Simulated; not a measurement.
AlRu: geometry relaxation

The run: geometry relaxation of AlRu (Cmmm, 2 atoms in the cell). Method and program: DFT PBEsol, scalar-relativistic, plane waves, PAW, no spin polarisation.

The structure derives from an entry of the Crystallography Open Database. It belongs to a series of runs on one base structure; here: film's bulk on the substrate's plane, third vector and atoms relaxed. Figures and captions count atoms from 1; the log counts them from 0 in places.

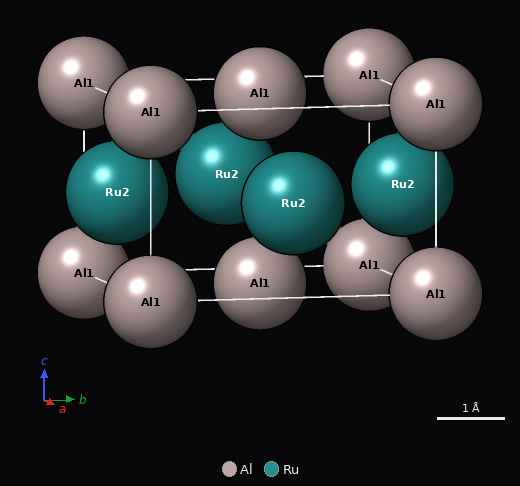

*The input geometry (spheres-only view of the cell 2 times as large as that of the calculation, set on its symmetry axes, seen slightly off an axis; atoms are numbered from 1 in the order of the input). An atom can appear more than once, as a periodic image.*

## Input file
```yaml
crystal:
  lattice:
    - [2.8621655477, 0.0, 0.0]
    - [0.0, 4.0477133354, 0.0]
    - [0.0, 2.0238566677, 2.205843335]
  atoms:
    - { symbol: Al, position: [0.0, 0.0, 0.0] }
    - { symbol: Ru, position: [0.5, 0.5, 0.0] }
basis:
  ecutwfc: 420
kpoints:
  mp_grid: { grid: [12, 9, 15] }
hamiltonian:
  xc: pbesol
scf:
  occupations: { method: gaussian, width: 0.1 }
output:
  forces: true
  stress: true
  eigenvalues: true
relax:
  adjacent_minimum: "off"
  f_tol: 0.01
  max_steps: 50
  cell: { fix: [a, b, gamma], stress_tol: 0.1 }
```

Launched with:
```bash
dft run input.yaml --threads 4 --pin off --max-ram 10240MiB --backend cpu --events-out ev --progress --plain --runs-dir out
```

## Output
```
Warning: crystal.symmetry: narrowed to the stabiliser of the k-point mesh — unitary ops 8 → 4; excluded 4 operations that carry a point of the 12×9×15 mesh (shift [0, 0, 0]) off the mesh (the run samples exactly the mesh kpoints.mp_grid names, as under crystal.symmetry.detect: false, and its converged state has the mesh's symmetry, not the crystal's; ε∞, the Born charges and the force constants of a linear response (`dielectric:` by the response, `phonons.method: dfpt`) are averaged over those of the crystal's operations that the state keeps within a tolerance, where `mesh_tensors`, `unaveraged_element` or `gamma_mean_max_change_ev_ang2` stands beside them; a row that `dielectric.field_direction` solves alone is averaged likewise, with nothing beside; a Γ-centred mesh of equal divisions is mapped onto itself by every operation and keeps the whole group, as does a half-shifted one under kpoints.further_shifts: images)
Engine: dft, x86_64-unknown-linux-gnu
Pseudopotentials: kind: paw
Pseudopotential: Al, paw, valence charge 3, recommended cutoff 420 eV (normal), Al.paw
Pseudopotential: Ru, paw, valence charge 16, recommended cutoff 420 eV (normal), Ru.paw
Functional definition: PBEsol
  exchange = pbesol_x
  correlation = pbesol_c
Crystal: 2 atoms, lattice volume = 25.555 Å³
Basis set: ecut = 420 eV, 485 PW (Γ), exchange–correlation on 40×60×48 points (8 copies of the dense FFT grid, shifted against one another)
Bands: 14, of which v1, the nominal top of the filled ones, is band 10 counted from 1 (9 counted from 0)
Symmetry: 4 space group operations
k-points: 476 of 1620
Non-local potential: Al, projectors of the file, l = 0: 2, l = 1: 2, l = 2: 1
Non-local potential: Ru, projectors of the file, l = 0: 3, l = 1: 2, l = 2: 2, l = 3: 1
PAW form: soft (Blöchl's): semilocal exchange-correlation on the pseudo side does not see the compensation charge
PAW frozen core: Al, regenerated for the run's functional, and the local potential with it (the file was generated under x = pbe(κ = 0.804, μ = 0.2195149727645171), c = pbe(β = 0.06672455060314922))
PAW frozen core: Ru, regenerated for the run's functional, and the local potential with it (the file was generated under x = pbe(κ = 0.804, μ = 0.2195149727645171), c = pbe(β = 0.06672455060314922))
PAW one-centre angular grid: Al, 110 points (default); XC on 64 Gauss nodes
PAW one-centre angular grid: Ru, 590 points (default); XC on 64 Gauss nodes
Initial density: superposition of atomic densities (neutral atoms: chi_scale 0, normalization atom), corrected by the library's trained network
Initial wavefunctions: pseudopotential atomic-orbital guess
Functional: x = pbesol(κ = 0.804, μ = 0.12345679012345678), c = pbesol(β = 0.046)
SCF iter   1: F=—  HF=-6342.192505 eV  |F-HF|=—  |Δ(HF+E_count)|=         —  Δρ=9.40e-3  dr2=2.27e-2  ethr=1.77e-3  ⟨swp⟩=5.0  Hψ=35589  notcnv=0
preconditioner: auto → none  [metal: Δε(μ)=0.014 eV  Ē_g=9.260 eV  σ=0.100 eV  W_gap=0.08  n_scr=6 (ndim 8)  ℏωp=24.4 eV  f_vac=0.000  D(μ)=1.29/eV (n_scr^D=8)  sad-step TF]
SCF iter   2: F=—  HF=-6342.188795 eV  |F-HF|=—  |Δ(HF+E_count)|=   3.71e-3  Δρ=5.22e-3  dr2=8.07e-3  ethr=1.19e-4  ⟨swp⟩=1.1  Hψ=10519  notcnv=0
SCF iter   3: F=—  HF=-6342.186931 eV  |F-HF|=—  |Δ(HF+E_count)|=   1.86e-3  Δρ=5.35e-4  dr2=6.58e-5  ethr=4.25e-5  ⟨swp⟩=2.5  Hψ=9961  notcnv=0
SCF iter   4: F=—  HF=-6342.186927 eV  |F-HF|=—  |Δ(HF+E_count)|=   4.55e-6  Δρ=1.39e-4  dr2=3.20e-6  ethr=3.46e-7  ⟨swp⟩=2.1  Hψ=9537  notcnv=0
SCF iter   5: F=—  HF=-6342.186926 eV  |F-HF|=—  |Δ(HF+E_count)|=   5.37e-7  Δρ=3.77e-5  dr2=3.12e-7  ethr=1.68e-8  ⟨swp⟩=2.6  Hψ=10864  notcnv=0
SCF iter   6: F=-6342.186926 eV  HF=-6342.186926 eV  |F-HF|=8.20e-10  |Δ(HF+E_count)|=   9.07e-8  Δρ=3.76e-6  dr2=1.02e-9  ethr=5.26e-10  ⟨swp⟩=4.9  Hψ=25699  notcnv=0
SCF 1 converged in 6 iterations: F = -6342.186926 eV  dr2 = 1.02e-9
  greatest PAW one-centre occupation: 0.999 electrons in one spin orbital (limit 2), on the Ru atom at site 1 (counted from 0), in its partial waves of l = 0
relax step   1: F+E_penalty+E_count = -6342.18692629 eV  Δ(F+E_penalty+E_count) = +0.000e0 eV  max|allowed force component| = 0.000e0 eV/Å  Δτ_max = 0.0000 Å  P = +8.784 GPa  Ω = 25.555 Å³  fix = [a, b, gamma]  reactions: a +15.077, b +18.232 GPa  (6 SCF iters, dr2 threshold 1.00e-7 eV, accepted)
Crystal: 2 atoms, lattice volume = 25.069 Å³
Basis set: ecut = 420 eV, 473 PW (Γ), exchange–correlation on 40×60×48 points (8 copies of the dense FFT grid, shifted against one another)
Initial density: handed on by an earlier stage of this run
Initial wavefunctions: those handed on with the density
iter 1 solved again at ethr=2.00e-5 eV; its pass at ethr=3.10e-3 eV (dr2=3.81e-3 eV) is discarded
SCF iter   1: F=—  HF=-6342.198457 eV  |F-HF|=—  |Δ(HF+E_count)|=         —  Δρ=3.26e-3  dr2=2.88e-3  ethr=2.00e-5  ⟨swp⟩=2.0  Hψ=41800  notcnv=0
preconditioner: auto → none  [metal: Δε(μ)=0.002 eV  Ē_g=9.424 eV  σ=0.100 eV  W_gap=0.01  n_scr=6 (ndim 8)  ℏωp=24.6 eV  f_vac=0.000  D(μ)=1.31/eV (n_scr^D=16)]
SCF iter   2: F=—  HF=-6342.197788 eV  |F-HF|=—  |Δ(HF+E_count)|=   6.69e-4  Δρ=1.15e-3  dr2=2.87e-4  ethr=1.52e-5  ⟨swp⟩=1.5  Hψ=7579  notcnv=0
SCF iter   3: F=—  HF=-6342.197702 eV  |F-HF|=—  |Δ(HF+E_count)|=   8.59e-5  Δρ=2.13e-4  dr2=1.01e-5  ethr=1.51e-6  ⟨swp⟩=1.3  Hψ=7290  notcnv=0
SCF iter   4: F=—  HF=-6342.197708 eV  |F-HF|=—  |Δ(HF+E_count)|=   5.55e-6  Δρ=3.24e-5  dr2=6.13e-8  ethr=5.34e-8  ⟨swp⟩=2.5  Hψ=9727  notcnv=0
iter 5 did not close the SCF: its close was put off for the readings that it lacked (scf_convergence_deferred on its scf_iter line)
SCF iter   5: F=-6342.197708 eV  HF=-6342.197708 eV  |F-HF|=7.19e-11  |Δ(HF+E_count)|=   9.85e-9  Δρ=6.76e-6  dr2=3.27e-9  ethr=3.22e-10  ⟨swp⟩=2.2  Hψ=10751  notcnv=0
SCF iter   6: F=-6342.197708 eV  HF=-6342.197708 eV  |F-HF|=2.64e-11  |Δ(HF+E_count)|=  8.20e-10  Δρ=6.85e-7  dr2=5.28e-11  ethr=1.72e-11  ⟨swp⟩=1.5  Hψ=20055  notcnv=0
SCF 2 converged in 6 iterations: F = -6342.197708 eV  dr2 = 5.28e-11
relax step   2: F+E_penalty+E_count = -6342.19770774 eV  Δ(F+E_penalty+E_count) = -1.078e-2 eV  max|allowed force component| = 0.000e0 eV/Å  Δτ_max = 0.0000 Å  P = +13.216 GPa  Ω = 25.069 Å³  energy of the carried Pulay correction = +1.667e-4 eV  fix = [a, b, gamma]  reactions: a +18.376, b +21.121 GPa  (6 SCF iters, dr2 threshold 2.00e-7 eV, accepted)
Crystal: 2 atoms, lattice volume = 25.079 Å³
iter 1 solved again at ethr=6.91e-9 eV; its pass at ethr=3.10e-3 eV (dr2=1.31e-6 eV) is discarded
SCF iter   1: F=—  HF=-6342.197701 eV  |F-HF|=—  |Δ(HF+E_count)|=         —  Δρ=7.07e-5  dr2=1.31e-6  ethr=6.91e-9  ⟨swp⟩=2.0  Hψ=39313  notcnv=0
preconditioner: auto → none  [metal: Δε(μ)=0.006 eV  Ē_g=9.429 eV  σ=0.100 eV  W_gap=0.04  n_scr=6 (ndim 8)  ℏωp=24.6 eV  f_vac=0.000  D(μ)=1.29/eV (n_scr^D=8)]
SCF iter   2: F=—  HF=-6342.197709 eV  |F-HF|=—  |Δ(HF+E_count)|=   7.69e-6  Δρ=2.60e-5  dr2=1.46e-7  ethr=6.88e-9  ⟨swp⟩=2.1  Hψ=9108  notcnv=0
iter 3 did not close the SCF: its close was put off for the readings that it lacked (scf_convergence_deferred on its scf_iter line)
SCF iter   3: F=-6342.197709 eV  HF=-6342.197709 eV  |F-HF|=2.18e-9  |Δ(HF+E_count)|=   4.14e-8  Δρ=4.24e-6  dr2=3.38e-9  ethr=7.66e-10  ⟨swp⟩=1.7  Hψ=8103  notcnv=0
iter 4 did not close the SCF: its close was put off for the readings that it lacked (scf_convergence_deferred on its scf_iter line)
SCF iter   4: F=-6342.197709 eV  HF=-6342.197709 eV  |F-HF|=0.00e0  |Δ(HF+E_count)|=  6.75e-10  Δρ=6.70e-7  dr2=2.76e-11  ethr=1.78e-11  ⟨swp⟩=2.4  Hψ=9563  notcnv=0
iter 5 did not close the SCF: its close was put off for the readings that it lacked (scf_convergence_deferred on its scf_iter line)
SCF iter   5: F=-6342.197709 eV  HF=-6342.197709 eV  |F-HF|=1.82e-12  |Δ(HF+E_count)|=  7.28e-12  Δρ=1.60e-7  dr2=2.07e-12  ethr=1.00e-12  ⟨swp⟩=1.2  Hψ=6764  notcnv=0
SCF iter   6: F=-6342.197709 eV  HF=-6342.197709 eV  |F-HF|=9.09e-13  |Δ(HF+E_count)|=  9.09e-13  Δρ=1.52e-8  dr2=1.83e-14  ethr=1.00e-12  ⟨swp⟩=1.5  Hψ=15509  notcnv=0
SCF 3 converged in 6 iterations: F = -6342.197709 eV  dr2 = 1.83e-14
relax step   3: F+E_penalty+E_count = -6342.19770875 eV  Δ(F+E_penalty+E_count) = -1.015e-6 eV  max|allowed force component| = 0.000e0 eV/Å  Δτ_max = 0.0000 Å  P = +13.116 GPa  Ω = 25.079 Å³  energy of the carried Pulay correction = +1.631e-4 eV  fix = [a, b, gamma]  reactions: a +18.301, b +21.057 GPa  (6 SCF iters, dr2 threshold 5.80e-8 eV, accepted)
Basis set: ecut = 420 eV, 473 PW (Γ), exchange–correlation on 40×60×40 points (8 copies of the dense FFT grid, shifted against one another)
Initial wavefunctions: pseudopotential atomic-orbital guess (no wavefunctions were taken with the density)
iter 1 solved again at ethr=7.61e-9 eV; its pass at ethr=3.10e-3 eV (dr2=1.45e-6 eV) is discarded
SCF iter   1: F=—  HF=-6342.197549 eV  |F-HF|=—  |Δ(HF+E_count)|=         —  Δρ=4.25e-5  dr2=6.89e-8  ethr=7.61e-9  ⟨swp⟩=3.0  Hψ=53274  notcnv=0
preconditioner: auto → none  [metal: Δε(μ)=0.007 eV  Ē_g=9.429 eV  σ=0.100 eV  W_gap=0.04  n_scr=6 (ndim 8)  ℏωp=24.6 eV  f_vac=0.000  D(μ)=1.29/eV (n_scr^D=8)]
SCF iter   2: F=—  HF=-6342.197558 eV  |F-HF|=—  |Δ(HF+E_count)|=   8.96e-6  Δρ=1.89e-5  dr2=1.09e-8  ethr=3.63e-10  ⟨swp⟩=2.4  Hψ=10817  notcnv=0
SCF iter   3: F=—  HF=-6342.197558 eV  |F-HF|=—  |Δ(HF+E_count)|=   7.93e-9  Δρ=3.32e-6  dr2=3.23e-10  ethr=5.72e-11  ⟨swp⟩=2.1  Hψ=10938  notcnv=0
iter 4 did not close the SCF: its close was put off for the readings that it lacked (scf_convergence_deferred on its scf_iter line)
SCF iter   4: F=-6342.197558 eV  HF=-6342.197558 eV  |F-HF|=7.28e-12  |Δ(HF+E_count)|=  4.26e-10  Δρ=3.95e-7  dr2=9.59e-12  ethr=1.70e-12  ⟨swp⟩=2.3  Hψ=11290  notcnv=0
iter 5 did not close the SCF: its close was put off for the readings that it lacked (scf_convergence_deferred on its scf_iter line)
SCF iter   5: F=-6342.197558 eV  HF=-6342.197558 eV  |F-HF|=9.09e-13  |Δ(HF+E_count)|=  8.19e-12  Δρ=9.19e-8  dr2=7.65e-13  ethr=1.00e-12  ⟨swp⟩=1.0  Hψ=6664  notcnv=0
iter 6 did not close the SCF: its close was put off for the readings that it lacked (scf_convergence_deferred on its scf_iter line)
SCF iter   6: F=-6342.197558 eV  HF=-6342.197558 eV  |F-HF|=0.00e0  |Δ(HF+E_count)|=  9.09e-13  Δρ=6.49e-9  dr2=4.71e-15  ethr=1.00e-12  ⟨swp⟩=1.0  Hψ=6664  notcnv=0
iter 7 did not close the SCF: its close was put off for the readings that it lacked (scf_convergence_deferred on its scf_iter line)
SCF iter   7: F=-6342.197558 eV  HF=-6342.197558 eV  |F-HF|=9.09e-13  |Δ(HF+E_count)|=  9.09e-13  Δρ=1.46e-9  dr2=2.55e-16  ethr=1.00e-12  ⟨swp⟩=1.0  Hψ=6664  notcnv=0
SCF iter   8: F=-6342.197558 eV  HF=-6342.197558 eV  |F-HF|=1.82e-12  |Δ(HF+E_count)|=  1.82e-12  Δρ=3.26e-10  dr2=1.17e-17  ethr=1.00e-12  ⟨swp⟩=1.6  Hψ=15667  notcnv=0
SCF 4 converged in 8 iterations: F = -6342.197558 eV  dr2 = 1.17e-17
relax step   4: F+E_penalty+E_count = -6342.19755813 eV  Δ(F+E_penalty+E_count) = +1.506e-4 eV  max|allowed force component| = 0.000e0 eV/Å  Δτ_max = 0.0000 Å  P = +13.114 GPa  Ω = 25.079 Å³  fix = [a, b, gamma]  reactions: a +18.300, b +21.057 GPa  stress off target by 1.79e-2 GPa on what of the cell is left free  SCF on the basis re-selected at this cell (its energy is not comparable with the rows above)  (8 SCF iters)
```

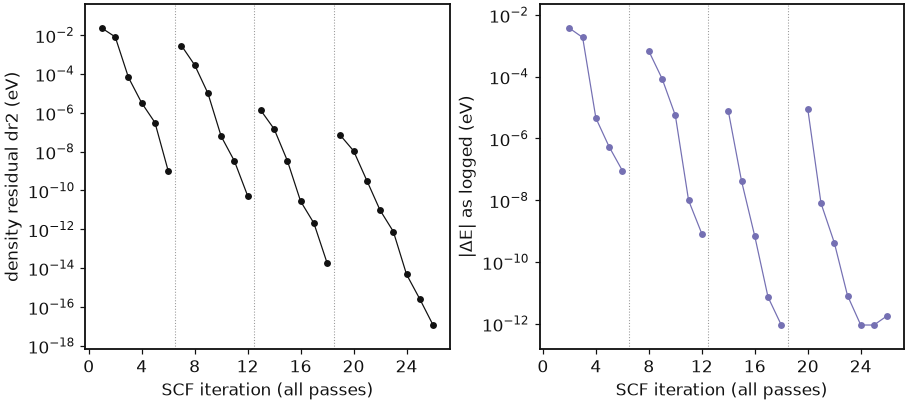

*Convergence of the self-consistent field: density residual dr2 and size of the energy change against the SCF iteration. The dotted lines part the SCF passes of the relaxation: geometry steps, rejected trials and re-solves on a re-selected basis.*

The passes take 6, 6, 6 and 8 iterations.

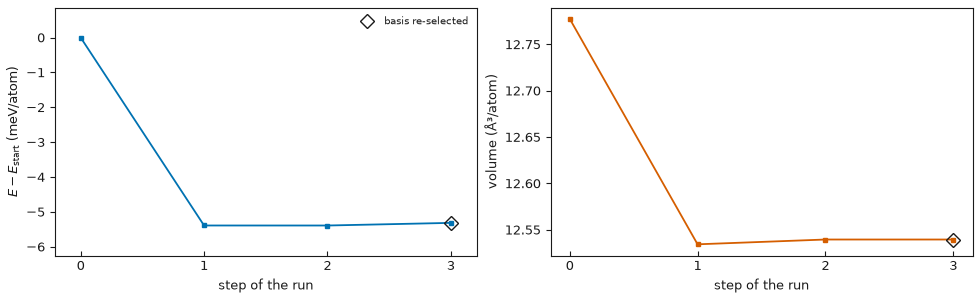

*Progress of the relaxation, step by step (the first geometry is step 0 here and step 1 in the log).*

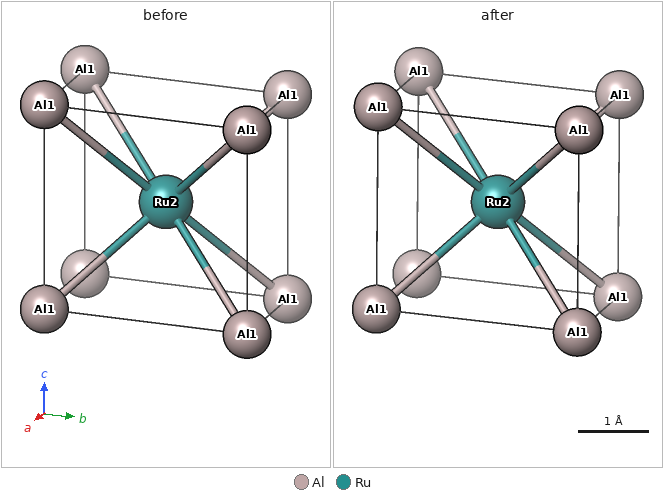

*Before (left) and after (right) the relaxation, at one scale (ball-and-stick view of the reduced cell, seen slightly off an axis).*

The energy falls by 5.4 meV per atom in 2 geometry steps. All forces vanish by symmetry, so only the cell relaxes. Pressure: 8.78 GPa at the start and 13.11 GPa at the end. No atom moves by more than 0.005 Å relative to the cell. The drawn cell changes as follows: a stays at 2.862 Å, b 2.994 → 2.964 Å (−1.0 %), c 2.994 → 2.963 Å (−1.0 %), α 94.9° → 93.9°; the volume changes by −1.9 %. Among the contacts that change: Al1–Ru2 2.629 → 2.595 Å. The space group stays Cmmm (No. 65). A last SCF at the same geometry on a re-selected plane-wave basis shifts the energy by +0.1 meV per atom. (Atoms are counted from 1 in the order of the input.)

```
basis re-selected at this cell: Δ(F+E_penalty+E_count) = +1.506e-4 eV, ΔP = -0.002 GPa vs the last step (what re-selecting the basis moved, of the pressure what is left beyond the Pulay correction that the steps carried, after the strain that the cell walked since its last selection, with what the two solves' SCF thresholds leave and, on support functions, any second-order correction that the steps lacked; it is no measure of the basis error at this ecutwfc). The dense FFT grid was sized anew with the basis: this SCF ran on 20×30×20 points, the steps before it on 20×30×24, so part of this shift can come from that change (see relax.cell in the input reference). This SCF's stress stands 1.79e-2 GPa from its target on what of the cell is left free (relax.cell.stress_tol is 1.00e-1 GPa) and its largest allowed force component is 0.00e0 eV/Å (relax.f_tol is 1.00e-2 eV/Å): within both
SCF converged after 8 iterations
Free energy (F): -6342.197558 eV
Harris-Foulkes:  -6342.197558 eV  (|F-HF|=1.82e-12)
Internal energy: -6342.191095 eV  (E = F + TS)
E sigma→0 (E₀):  -6342.194327 eV
Entropy (-TS):   -0.006463 eV (-3.231 meV/atom)
Fermi energy:    17.300342 eV
--- Per-component energies (eV) ---
  E_band       = -99.327364
  E_kinetic    = 546.984799
  E_local      = -1737.726948  (includes V_loc(G=0)·N_el)
  E_nonlocal   = 357.199879
  E_hartree    = 617.261535
  E_xc         = -232.232034
  E_vxc        = -272.196751  (∫ρ·V_xc dr)
  E_paw        = -3855.763719  (= ΣΔE_a)
  E_vpaw       = -228.111206  (= ΣTr[D̂ρ^β])
  E_aug_tail   = -0.000207  (compensation charges beyond the density's cutoff)
  E_ewald      = -2038.186834
  E_core_change = 0.272435  (= ΣΔE_core)
  E_smearing   = -0.006463  (= −TS)
  E_closure    = -0.000000  (closes the sum)
  Σ components = -6342.197558   (vs F -6342.197558, Δ=0.00e0)
--- Forces (eV/Å), atoms counted from 1 ---
  atom   1  Al     0.00000000     0.00000000     0.00000000
  atom   2  Ru     0.00000000     0.00000000     0.00000000
  max |Σ_I F_I| component: 0.00e0 eV/Å
--- Stress (GPa, compression-positive) ---
       18.300101       0.000000       0.000000
        0.000000      21.057095       0.000601
        0.000000       0.000601      -0.016569
  P = ⅓ Tr σ = 13.1135 GPa (131.135 kbar)
--- Band table (eV; the first three rows and the last of 476) ---
  k-point 0: bands = ["-54.4455", "-24.4407", "-24.4210", "-24.3743", "7.2476", "13.3363", "13.3541", "17.2833", "17.4264", "17.7513", "23.3480", "23.3875", "24.4279", "28.5878"]
  k-point 1: bands = ["-54.4440", "-24.4491", "-24.4315", "-24.3726", "7.4111", "13.3903", "13.4384", "16.9994", "17.3682", "17.6350", "23.0723", "23.3473", "24.7392", "28.4926"]
  k-point 2: bands = ["-54.4395", "-24.4728", "-24.4608", "-24.3678", "7.8872", "13.5231", "13.6867", "16.2835", "17.2069", "17.3509", "22.4076", "23.3167", "25.5933", "28.0924"]
  k-point 475: bands = ["-54.3987", "-24.6733", "-24.6281", "-24.3894", "10.9795", "14.0997", "15.1107", "15.1406", "16.7495", "16.8593", "19.0706", "23.2285", "24.2093", "27.6434"]
--- Relaxed structure (3 steps of the walk, 3 accepted, 1 SCFs on fresh bases) ---
  F+E_penalty+E_count = -6342.19755813 eV   max|allowed force component| = 0.000e0 eV/Å   (the final SCF, on the basis selected at the relaxed cell)
  cell:  # Å, volume = 25.0790 Å³
    - [2.8621655477, 0.0, 0.0]
    - [0.0, 4.047713199506795, 0.0010488629255559865]
    - [0.0, 2.0244281884757096, 2.165262179737451]
  atoms:
    - { symbol: Al, position: [0.0, 0.0, 0.0] }
    - { symbol: Ru, position: [0.5, 0.5000000000000001, 2.710505431213761e-20] }
```

## Trajectory as extended XYZ (Å, eV, eV/Å), 4 frames, from step=1 to step=4
```
2
Lattice="2.8622 0.0000 0.0000 0.0000 4.0477 0.0000 0.0000 2.0239 2.2058" Properties=species:S:1:pos:R:3:forces:R:3 step=1 energy=-6342.18693 pressure_GPa=8.78
Al    0.0000    0.0000    0.0000    0.0000   0.0000   0.0000
Ru    1.4311    2.0239    0.0000    0.0000   0.0000   0.0000
2
Lattice="2.8622 0.0000 0.0000 0.0000 4.0477 0.0007 0.0000 2.0243 2.1642" Properties=species:S:1:pos:R:3:forces:R:3 step=2 energy=-6342.19771 pressure_GPa=13.22
Al    0.0000    0.0000    0.0000    0.0000   0.0000   0.0000
Ru    1.4311    2.0239    0.0004    0.0000   0.0000   0.0000
2
Lattice="2.8622 0.0000 0.0000 0.0000 4.0477 0.0010 0.0000 2.0244 2.1653" Properties=species:S:1:pos:R:3:forces:R:3 step=3 energy=-6342.19771 pressure_GPa=13.12
Al    0.0000    0.0000    0.0000    0.0000   0.0000   0.0000
Ru    1.4311    2.0239    0.0005    0.0000   0.0000   0.0000
2
Lattice="2.8622 0.0000 0.0000 0.0000 4.0477 0.0010 0.0000 2.0244 2.1653" Properties=species:S:1:pos:R:3:forces:R:3 step=4 energy=-6342.19756 pressure_GPa=13.11
Al    0.0000    0.0000    0.0000    0.0000   0.0000   0.0000
Ru    1.4311    2.0239    0.0005    0.0000   0.0000   0.0000
```

## Results in brief

| quantity | value |
| --- | --- |
| outcome | converged |
| space group (tolerance 0.01 Å) | Cmmm (65) |
| electrons treated | 19 |
| free energy | −6342.1976 eV |
| Fermi energy | 17.300 eV |
| gap on the k-point mesh | none (metallic) |
| pressure | 13.11 GPa |
| final volume | 25.08 Å³ |
| largest force (length of the vector) at the end | under 0.001 eV/Å |
| final cell | a = 2.862 Å, b = 4.048 Å, c = 2.964 Å, α = 46.91°, β = 90.00°, γ = 90.00° |
| hardware | 4 threads of AMD EPYC 7571, 32 GiB of memory available, shared host |
| wall time | 22 s (CPU time 83 s) |
| peak memory | 0.52 GiB |

## Remarks

Warnings of the run: the k-point mesh lowers the symmetry that the run can use.
